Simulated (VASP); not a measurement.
# GdSi2Rh2: structure and properties in VASP, part 4 of 9

What structure and properties does LDA + U give GdSi2Rh2, and how near are they to the measured ones? The start is a computed cell from the Materials Project.

VASP 6.6.1; LDA, DFT+U (Gd f 7 eV, Rh d 4 eV), spin-polarised from a ferromagnetic start; plane waves and PAW (Gd, Si, Rh_pv).

Still holding for the runs below: The cell holds one magnetic atom, so no antiferromagnetic order fits into it. Experiment finds antiferromagnetic order in this phase (below 107 K, arxiv:1612.00781), so this ferromagnetic run describes another state. A U on the itinerant d states of such a compound is hard to justify; it moves the bands at the Fermi level and favours large moments.

So far, moment of the cell, from the last line of the log (μB): step 3 (relaxing cell and atoms (LDA + U)) 7.24. The relaxed cell has a = 3.984, c = 9.850 Å (conventional setting).

## Step 5: Single point with fields (LDA + U)

A single point on the relaxed cell gives a clean self-consistent state, with density, ELF and potential written out.

File INCAR:

```
SYSTEM = GdSi2Rh2
PREC = Accurate
ENCUT = 450
EDIFF = 1E-06
NELM = 150
ISMEAR = 1
SIGMA = 0.2
LREAL = .FALSE.
ALGO = Normal
GGA = CA
NBANDS = 37
ISPIN = 2
MAGMOM = 7 0 0 0.6 0.6
LDAU = .TRUE.
LDAUTYPE = 2
LDAUL = 3 -1 2
LDAUU = 7 0 4
LDAUJ = 0 0 0
LDAUPRINT = 1
LASPH = .TRUE.
LMAXMIX = 6
AMIX = 0.2
BMIX = 1E-04
AMIX_MAG = 0.8
BMIX_MAG = 1E-04
LORBIT = 11
LWAVE = .FALSE.
LCHARG = .TRUE.
ISIF = 2
LELF = .TRUE.
LVHAR = .TRUE.
```

File POSCAR:

```
GdSi2Rh2
1.0
   -1.9920775100      1.9920775100      4.9248211140
    1.9920775100     -1.9920775100      4.9248211140
    1.9920775100      1.9920775100     -4.9248211140
Gd Si Rh
1 2 2
Direct
    0.0000000000      0.0000000000      0.0000000000
    0.6239707304      0.6239707304      0.0000000000
    0.3760292696      0.3760292696      0.0000000000
    0.7500000000      0.2500000000      0.5000000000
    0.2500000000      0.7500000000      0.5000000000
```

File KPOINTS:

```
Automatic mesh
0
Gamma
7 7 7
0 0 0
```

Potentials, in the order of the species: Gd, Si and Rh_pv (PBE family, release 64).

Started as:

```sh
> mpirun -np 4 vasp_std
```

Log:

```text
[banner, memory and clock lines left out]
running    4 mpi-ranks, on    1 nodes
 distrk:  each k-point on    4 cores,    1 groups
 distr:  one band on    1 cores,    4 groups

 POSCAR found type information on POSCAR GdSiRh
 POSCAR found :  3 types and       5 ions
 [... a notice as in an earlier step ...]

 LDA part: xc-table for (Slater(with rela. corr.)+CA(PZ))
 , standard interpolation
|                                                                             |
|           W    W    AA    RRRRR   N    N  II  N    N   GGGG   !!!           |
|           W    W   A  A   R    R  NN   N  II  NN   N  G    G  !!!           |
|           W    W  A    A  R    R  N N  N  II  N N  N  G       !!!           |
|           W WW W  AAAAAA  RRRRR   N  N N  II  N  N N  G  GGG   !            |
|           WW  WW  A    A  R   R   N   NN  II  N   NN  G    G                |
|           W    W  A    A  R    R  N    N  II  N    N   GGGG   !!!           |
|                                                                             |
|     The number of bands has been changed from the values supplied in        |
|     The orbitals not found in the WAVECAR file will be initialized with     |
|     random numbers, which is usually adequate. For correlated               |
|     calculations, however, you should redo the groundstate calculation.     |
|     I found NBANDS = 37. Now, NBANDS = 40.                                  |
|                                                                             |

 POSCAR, INCAR and KPOINTS ok, starting setup
 FFT: planning ... GRIDC
 FFT: planning ... GRID_SOFT
 FFT: planning ... GRID
 WAVECAR not read
 entering main loop
       N       E                     dE             d eps       ncg     rms          rms(c)
DAV:   1     0.452084774722E+03    0.45208E+03   -0.24561E+04 10200   0.554E+03
DAV:   2     0.783461471374E+01   -0.44425E+03   -0.40620E+03  9912   0.808E+02
DAV:   3    -0.310187172396E+02   -0.38853E+02   -0.37806E+02  9880   0.145E+02
DAV:   4    -0.340999529244E+02   -0.30812E+01   -0.30644E+01 12568   0.272E+01
DAV:   5    -0.342486533832E+02   -0.14870E+00   -0.14861E+00 10936   0.727E+00    0.482E+01
DAV:   6    -0.385513476209E+02   -0.43027E+01   -0.64142E+00  9080   0.105E+02    0.391E+01
DAV:   7    -0.388320147826E+02   -0.28067E+00   -0.17938E+00 10752   0.279E+01    0.372E+01
DAV:   8    -0.388389937195E+02   -0.69789E-02   -0.32696E-01 11176   0.448E+00    0.281E+01
DAV:   9    -0.388474808129E+02   -0.84871E-02   -0.23035E-01 10480   0.559E+00    0.139E+01
DAV:  10    -0.388522040642E+02   -0.47233E-02   -0.87952E-02 10584   0.280E+00    0.307E+00
DAV:  11    -0.388529086672E+02   -0.70460E-03   -0.87442E-03 10752   0.834E-01    0.201E+00
DAV:  12    -0.388537685565E+02   -0.85989E-03   -0.13324E-03 10832   0.389E-01    0.150E+00
DAV:  13    -0.388537281746E+02    0.40382E-04   -0.18933E-03  9520   0.589E-01    0.427E-01
DAV:  14    -0.388537788748E+02   -0.50700E-04   -0.36691E-04 11560   0.240E-01    0.112E-01
DAV:  15    -0.388537721015E+02    0.67733E-05   -0.10215E-04 11328   0.796E-02    0.107E-01
DAV:  16    -0.388537809721E+02   -0.88707E-05   -0.30889E-05 10424   0.462E-02    0.333E-02
DAV:  17    -0.388537851894E+02   -0.42173E-05   -0.50059E-06  8272   0.155E-02    0.224E-02
DAV:  18    -0.388537870197E+02   -0.18302E-05   -0.12105E-06  5344   0.159E-02    0.179E-02
DAV:  19    -0.388537885794E+02   -0.15598E-05   -0.21080E-06  6608   0.120E-02    0.776E-03
DAV:  20    -0.388537891939E+02   -0.61447E-06   -0.62591E-07  4624   0.125E-02
   1 F= -.38853789E+02 E0= -.38852374E+02  d E =-.424635E-02  mag=     7.2445
```

It took 2.2 min on 4 MPI ranks of Intel Xeon Platinum 8259CL at 2.50GHz (Skylake/Cascade Lake), shared host; peak memory 0.8 GiB.

OUTCAR, selected parts (step 5):

```text
  LATTYP: Found a body centered tetragonal cell.
 ALAT       =     3.9841550200
 C/A-ratio  =     2.4722035610

The static configuration has the point symmetry D_4h.

 Found     40 irreducible k-points:

   k-points           NKPTS =     40   k-points in BZ     NKDIM =     40   number of bands    NBANDS=     40

   NELECT =      56.0000    total number of electrons

atom =   1  type =  1  l = 3

 onsite density matrix

spin component  1

  0.9902  0.0000  0.0002  0.0000 -0.0000 -0.0000 -0.0000
  0.0000  0.9905  0.0000  0.0000  0.0000  0.0000 -0.0000
  0.0002  0.0000  0.9908 -0.0000 -0.0000 -0.0000  0.0000
  0.0000  0.0000 -0.0000  0.9911  0.0000  0.0000  0.0000
 -0.0000  0.0000 -0.0000  0.0000  0.9908 -0.0000 -0.0002
 -0.0000  0.0000 -0.0000  0.0000 -0.0000  0.9910 -0.0000
 -0.0000 -0.0000  0.0000  0.0000 -0.0002 -0.0000  0.9902

spin component  2

  0.0027 -0.0000 -0.0006 -0.0000  0.0000  0.0000 -0.0000
 -0.0000  0.0030 -0.0000 -0.0000 -0.0000 -0.0000  0.0000
 -0.0006 -0.0000  0.0038  0.0000  0.0000  0.0000  0.0000
 -0.0000 -0.0000  0.0000  0.0030  0.0000 -0.0000  0.0000
  0.0000 -0.0000  0.0000  0.0000  0.0038  0.0000  0.0006
  0.0000 -0.0000  0.0000 -0.0000  0.0000  0.0045  0.0000
 -0.0000  0.0000  0.0000  0.0000  0.0006  0.0000  0.0027

 occupancies and eigenvectors

  o =  0.0025  v =  0.0000  0.0000  0.0000  0.0000  0.0000  0.0000  0.0000  0.9143 -0.0000  0.4051  0.0000 -0.0000 -0.0000  0.0000      0.0000  0.0000  0.0000  0.0000  0.0000  0.0000  0.0000  0.0000  0.0000  0.0000  0.0000  0.0000  0.0000  0.0000
  o =  0.0025  v =  0.0000  0.0000  0.0000  0.0000  0.0000  0.0000  0.0000  0.0000  0.0000  0.0000 -0.0000  0.4051  0.0000 -0.9143      0.0000  0.0000  0.0000  0.0000  0.0000  0.0000  0.0000  0.0000  0.0000  0.0000  0.0000  0.0000  0.0000  0.0000
  o =  0.0030  v =  0.0000  0.0000  0.0000  0.0000  0.0000  0.0000  0.0000  0.0000  1.0000 -0.0000  0.0000 -0.0000 -0.0000  0.0000      0.0000  0.0000  0.0000  0.0000  0.0000  0.0000  0.0000  0.0000  0.0000  0.0000  0.0000  0.0000  0.0000  0.0000
  o =  0.0030  v =  0.0000  0.0000  0.0000  0.0000  0.0000  0.0000  0.0000  0.0000  0.0000  0.0000 -1.0000 -0.0000 -0.0000  0.0000      0.0000  0.0000  0.0000  0.0000  0.0000  0.0000  0.0000  0.0000  0.0000  0.0000  0.0000  0.0000  0.0000  0.0000
  o =  0.0041  v =  0.0000  0.0000  0.0000  0.0000  0.0000  0.0000  0.0000  0.4051 -0.0000 -0.9143 -0.0000 -0.0005  0.0000 -0.0002      0.0000  0.0000  0.0000  0.0000  0.0000  0.0000  0.0000  0.0000  0.0000  0.0000  0.0000  0.0000  0.0000  0.0000
  o =  0.0041  v =  0.0000  0.0000  0.0000  0.0000  0.0000  0.0000  0.0000  0.0002  0.0000 -0.0005 -0.0000  0.9143  0.0000  0.4051      0.0000  0.0000  0.0000  0.0000  0.0000  0.0000  0.0000  0.0000  0.0000  0.0000  0.0000  0.0000  0.0000  0.0000
  o =  0.0045  v =  0.0000  0.0000  0.0000  0.0000  0.0000  0.0000  0.0000  0.0000 -0.0000 -0.0000  0.0000  0.0000 -1.0000  0.0000      0.0000  0.0000  0.0000  0.0000  0.0000  0.0000  0.0000  0.0000  0.0000  0.0000  0.0000  0.0000  0.0000  0.0000
  o =  0.9901  v =  0.0000  0.0000 -0.0000 -0.0000 -0.3191  0.0000 -0.9477  0.0000  0.0000  0.0000  0.0000  0.0000  0.0000  0.0000      0.0000  0.0000  0.0000  0.0000  0.0000  0.0000  0.0000  0.0000  0.0000  0.0000  0.0000  0.0000  0.0000  0.0000
  o =  0.9901  v = -0.9477  0.0000  0.3191  0.0000 -0.0000 -0.0000 -0.0000  0.0000  0.0000  0.0000  0.0000  0.0000  0.0000  0.0000      0.0000  0.0000  0.0000  0.0000  0.0000  0.0000  0.0000  0.0000  0.0000  0.0000  0.0000  0.0000  0.0000  0.0000
  o =  0.9905  v =  0.0000  1.0000 -0.0000  0.0000 -0.0000 -0.0000  0.0000  0.0000  0.0000  0.0000  0.0000  0.0000  0.0000  0.0000      0.0000  0.0000  0.0000  0.0000  0.0000  0.0000  0.0000  0.0000  0.0000  0.0000  0.0000  0.0000  0.0000  0.0000
  o =  0.9909  v = -0.3191 -0.0000 -0.9477 -0.0000  0.0000  0.0000  0.0000  0.0000  0.0000  0.0000  0.0000  0.0000  0.0000  0.0000      0.0000  0.0000  0.0000  0.0000  0.0000  0.0000  0.0000  0.0000  0.0000  0.0000  0.0000  0.0000  0.0000  0.0000
  o =  0.9909  v =  0.0000 -0.0000 -0.0000 -0.0000 -0.9477 -0.0000  0.3191  0.0000  0.0000  0.0000  0.0000  0.0000  0.0000  0.0000      0.0000  0.0000  0.0000  0.0000  0.0000  0.0000  0.0000  0.0000  0.0000  0.0000  0.0000  0.0000  0.0000  0.0000
  o =  0.9910  v =  0.0000 -0.0000 -0.0000  0.0000  0.0000 -1.0000 -0.0000  0.0000  0.0000  0.0000  0.0000  0.0000  0.0000  0.0000      0.0000  0.0000  0.0000  0.0000  0.0000  0.0000  0.0000  0.0000  0.0000  0.0000  0.0000  0.0000  0.0000  0.0000
  o =  0.9911  v =  0.0000 -0.0000 -0.0000  1.0000 -0.0000  0.0000 -0.0000  0.0000  0.0000  0.0000  0.0000  0.0000  0.0000  0.0000      0.0000  0.0000  0.0000  0.0000  0.0000  0.0000  0.0000  0.0000  0.0000  0.0000  0.0000  0.0000  0.0000  0.0000

atom =   4  type =  3  l = 2

 onsite density matrix

spin component  1

  0.6444  0.0000 -0.0000  0.0000  0.0000
  0.0000  0.7906  0.0000  0.0000 -0.0000
 -0.0000  0.0000  0.7324  0.0000 -0.0000
  0.0000  0.0000  0.0000  0.7906  0.0000
  0.0000 -0.0000 -0.0000  0.0000  0.8244

spin component  2

  0.6351 -0.0000 -0.0000 -0.0000  0.0000
 -0.0000  0.7879  0.0000  0.0000  0.0000
 -0.0000  0.0000  0.7363  0.0000 -0.0000
 -0.0000  0.0000  0.0000  0.7879  0.0000
  0.0000  0.0000 -0.0000  0.0000  0.8239

 occupancies and eigenvectors

[...]
o =  0.8239  v =  0.0000  0.0000  0.0000  0.0000  0.0000  0.0000 -0.0000  0.0000 -0.0000 -1.0000      0.0000  0.0000  0.0000  0.0000  0.0000  0.0000  0.0000  0.0000  0.0000  0.0000
  o =  0.8244  v =  0.0000  0.0000  0.0000  0.0000 -1.0000  0.0000  0.0000  0.0000  0.0000  0.0000      0.0000  0.0000  0.0000  0.0000  0.0000  0.0000  0.0000  0.0000  0.0000  0.0000

atom =   5  type =  3  l = 2

 onsite density matrix

spin component  1

  0.6444  0.0000 -0.0000 -0.0000  0.0000
  0.0000  0.7906  0.0000  0.0000 -0.0000
 -0.0000  0.0000  0.7324  0.0000  0.0000
 -0.0000  0.0000  0.0000  0.7906  0.0000
  0.0000 -0.0000  0.0000  0.0000  0.8244

spin component  2

  0.6351 -0.0000 -0.0000  0.0000  0.0000
 -0.0000  0.7879  0.0000  0.0000  0.0000
 -0.0000  0.0000  0.7363  0.0000  0.0000
  0.0000  0.0000  0.0000  0.7879  0.0000
  0.0000  0.0000  0.0000  0.0000  0.8239

 occupancies and eigenvectors

  o =  0.6351  v =  0.0000  0.0000  0.0000  0.0000  0.0000  1.0000  0.0000  0.0000  0.0000  0.0000      0.0000  0.0000  0.0000  0.0000  0.0000  0.0000  0.0000  0.0000  0.0000  0.0000
  o =  0.6444  v =  1.0000  0.0000  0.0000  0.0000  0.0000  0.0000  0.0000  0.0000  0.0000  0.0000      0.0000  0.0000  0.0000  0.0000  0.0000  0.0000  0.0000  0.0000  0.0000  0.0000
  o =  0.7324  v =  0.0000 -0.0000  1.0000  0.0000 -0.0000  0.0000  0.0000  0.0000  0.0000  0.0000      0.0000  0.0000  0.0000  0.0000  0.0000  0.0000  0.0000  0.0000  0.0000  0.0000
  o =  0.7363  v =  0.0000  0.0000  0.0000  0.0000  0.0000  0.0000  0.0000  1.0000  0.0000 -0.0000      0.0000  0.0000  0.0000  0.0000  0.0000  0.0000  0.0000  0.0000  0.0000  0.0000
  o =  0.7879  v =  0.0000  0.0000  0.0000  0.0000  0.0000  0.0000  0.2958 -0.0000  0.9552 -0.0000      0.0000  0.0000  0.0000  0.0000  0.0000  0.0000  0.0000  0.0000  0.0000  0.0000
  o =  0.7879  v =  0.0000  0.0000  0.0000  0.0000  0.0000  0.0000 -0.9552 -0.0000  0.2958 -0.0000      0.0000  0.0000  0.0000  0.0000  0.0000  0.0000  0.0000  0.0000  0.0000  0.0000
  o =  0.7906  v =  0.0000 -0.9354 -0.0000  0.3535  0.0000  0.0000  0.0000  0.0000  0.0000  0.0000      0.0000  0.0000  0.0000  0.0000  0.0000  0.0000  0.0000  0.0000  0.0000  0.0000
  o =  0.7906  v =  0.0000 -0.3535 -0.0000 -0.9354  0.0000  0.0000  0.0000  0.0000  0.0000  0.0000      0.0000  0.0000  0.0000  0.0000  0.0000  0.0000  0.0000  0.0000  0.0000  0.0000
  o =  0.8239  v =  0.0000  0.0000  0.0000  0.0000  0.0000  0.0000  0.0000 -0.0000 -0.0000 -1.0000      0.0000  0.0000  0.0000  0.0000  0.0000  0.0000  0.0000  0.0000  0.0000  0.0000
  o =  0.8244  v =  0.0000 -0.0000 -0.0000 -0.0000 -1.0000  0.0000  0.0000  0.0000  0.0000  0.0000      0.0000  0.0000  0.0000  0.0000  0.0000  0.0000  0.0000  0.0000  0.0000  0.0000

 E-fermi :   8.8936

 spin component 1
 k-point     1 :       0.0000    0.0000    0.0000
  band No.  band energies     occupation
    ...
     28       6.8951      1.00000
     29       6.9421      1.00000
     30       7.8802      1.00000
     31       7.8802      1.00000
     32       8.0451      1.00000
     33       8.9906      0.13835
     34      11.3044     -0.00000
     35      11.3044     -0.00000
     36      11.5037     -0.00000
     37      12.8870     -0.00000
    ...

 k-point     2 :       0.1429    0.0000    0.0000
  band No.  band energies     occupation
    ...
     28       6.7373      1.00000
     29       7.0953      1.00000
     30       7.4307      1.00000
     31       7.6633      1.00000
     32       8.1331      1.00000
     33       9.3460     -0.00314
     34      10.1683     -0.00000
     35      10.9274     -0.00000
     36      13.0546      0.00000
     37      13.2514      0.00000
    ...

 k-point     3 :       0.2857    0.0000    0.0000
  band No.  band energies     occupation
    ...
     28       6.5213      1.00000
     29       6.6441      1.00000
     30       6.7895      1.00000
     31       7.3411      1.00000
     32       8.7674      0.93350
     33       9.0296      0.04726
     34      10.4756     -0.00000
     35      11.1523     -0.00000
     36      13.1021      0.00000
     37      13.6350      0.00000
    ...

 k-point     4 :       0.4286    0.0000    0.0000
  band No.  band energies     occupation
    ...
     28       5.8351      1.00000
     29       5.8573      1.00000
     30       6.4830      1.00000
     31       7.1298      1.00000
     32       8.6064      1.03038
     33      10.1533     -0.00000
     34      11.4849     -0.00000
     35      11.5591     -0.00000
     36      12.6540     -0.00000
     37      13.2227      0.00000
    ...

  Total       -0.0068071     -0.0068071     -0.0495242      0.0000000      0.0000000      0.0000000
  in kB       -0.1395116     -0.1395116     -1.0149987      0.0000000      0.0000000      0.0000000
  external PRESSURE =      -0.4313406 kB  Pullay stress =       0.0000000 kB

 POSITION                                       TOTAL-FORCE (eV/Angst)
 -----------------------------------------------------------------------------------
      0.00000      0.00000      0.00000        -0.000000     -0.000000     -0.000000
      0.00000      0.00000      6.14589        -0.000000     -0.000000     -0.009726
      0.00000      0.00000      3.70375         0.000000      0.000000      0.009726
     -0.00000      1.99208      2.46241        -0.000000     -0.000000     -0.000000
      1.99208     -0.00000      2.46241        -0.000000     -0.000000      0.000000
 -----------------------------------------------------------------------------------
    total drift:                                0.000000     -0.000000     -0.000000

  FREE ENERGIE OF THE ION-ELECTRON SYSTEM (eV)
  ---------------------------------------------------
  free  energy   TOTEN  =       -38.8537891939 eV

  energy  without entropy=      -38.8495428442  energy(sigma->0) =      -38.85237374

 magnetization (x)
# of ion       s       p       d       f       tot
--------------------------------------------------
    1       -0.002  -0.060   0.093   6.906   6.936
    2       -0.004  -0.000   0.000   0.000  -0.004
    3       -0.004  -0.000   0.000   0.000  -0.004
    4       -0.002   0.001   0.011   0.000   0.010
    5       -0.002   0.001   0.011   0.000   0.010
--------------------------------------------------
tot         -0.014  -0.059   0.115   6.906   6.949

[... 5 parts as in an earlier step ...]

[... 11 further parts left out ...]
```

With spin, VASP writes an ELF for each channel.

Numbers from this step:

| Quantity | Value |
| --- | --- |
| SCF cycles | 20 |
| bands | 40 |
| pressure | -0.04313 GPa |

Valence electrons inside each PAW sphere by angular momentum. Sphere charges, by row:

| atom | s (e) | p (e) | d (e) | f (e) | tot (e) |
| --- | --- | --- | --- | --- | --- |
| Gd1 | 2.028 | 5.597 | 0.592 | 6.952 | 15.17 |
| Si2 | 0.757 | 0.911 | 0 | 0 | 1.669 |
| Si3 | 0.757 | 0.911 | 0 | 0 | 1.669 |
| Rh4 | 0.389 | 6.356 | 7.492 | 0 | 14.24 |
| Rh5 | 0.389 | 6.356 | 7.492 | 0 | 14.24 |

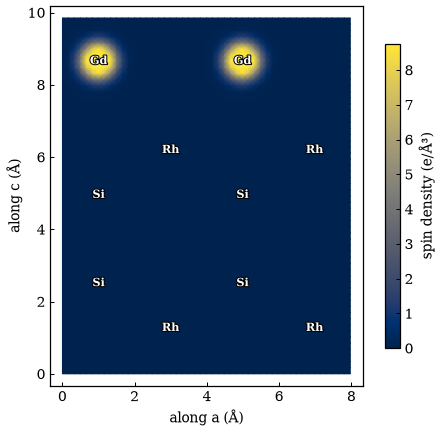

Spin density in the ac plane of the conventional cell at fractional y = 0.000, with atoms of Gd and Si and Rh within 0.2 Å of it. The map starts off the cell's origin, so that atoms lie inside it.

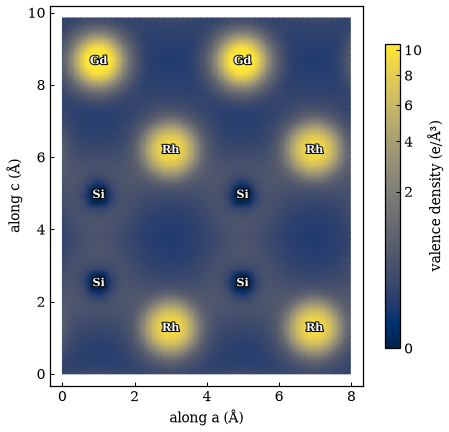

Valence density in the ac plane of the conventional cell at fractional y = 0.000, with atoms of Gd and Si and Rh within 0.2 Å of it. It is the smooth field of the valence electrons, not physical close to the nuclei. The map starts off the cell's origin, so that atoms lie inside it. The colour scale is stretched toward low values.

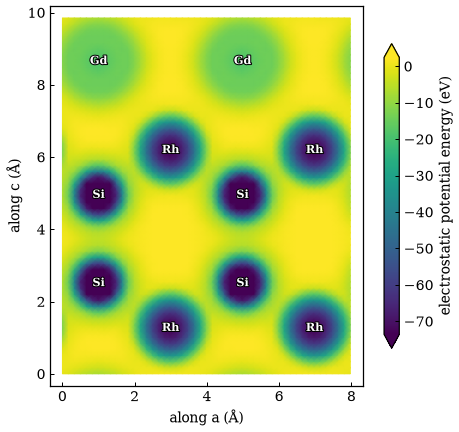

Electrostatic potential energy in the ac plane of the conventional cell at fractional y = 0.000, with atoms of Gd and Si and Rh within 0.2 Å of it. With pseudopotentials it is smooth inside the atoms' cores, unlike the true potential. The map starts off the cell's origin, so that atoms lie inside it.

In this run the pressure is -0.04 GPa, small enough to go on.

[end of part 4 of 9]

[Lines on the potential files, build, host, timing and source positions are cut from VASP's logs without a mark.]

[Logs are printed without paths, hosts, clocks, repeated set-up lines and the standing remarks that a program may print on its own settings, such as how far it seeks lower states.]

[Hosts, paths, dates, database ids (printed as entryN), source tags and the programs' standing remarks are cut or masked in the printed files.]

[A measured line is paired with the nearest computed mode of its activity, which favours agreement.]

[In band tables of VASP the shares of atoms and orbitals are scaled to a sum of 1 inside the atoms' spheres.]
